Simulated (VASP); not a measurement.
# Density of states of Be

Beryllium (Be) (space group P6₃/mmc, No. 194), with a = 2.262 Å and c = 3.569 Å. An r²SCAN+rVV10 calculation by VASP (17 × 17 × 9 k-points). The cell was relaxed with r²SCAN+rVV10. Zero is the Fermi level.

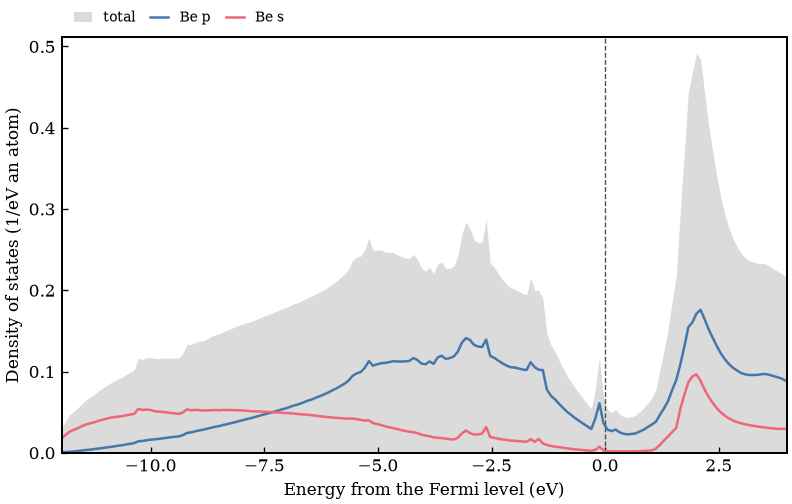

At the Fermi level there are 0.059 states per eV and atom. By $\gamma = \pi^2 k_B^2 N(E_F)/3$ this means an electronic heat capacity of 0.14 mJ/(mol K²) times the temperature, before electron–phonon coupling raises it. The curves by orbital count only what lies inside spheres round the atoms.

Cost of the run (VASP, SCF and DOS, r2SCAN+rVV10, Be, 2 atoms, k-mesh 17×17×9, cutoff 400 eV): 35 s of wall time on 2 MPI ranks of AMD EPYC 7R43 (Zen 3), shared host.
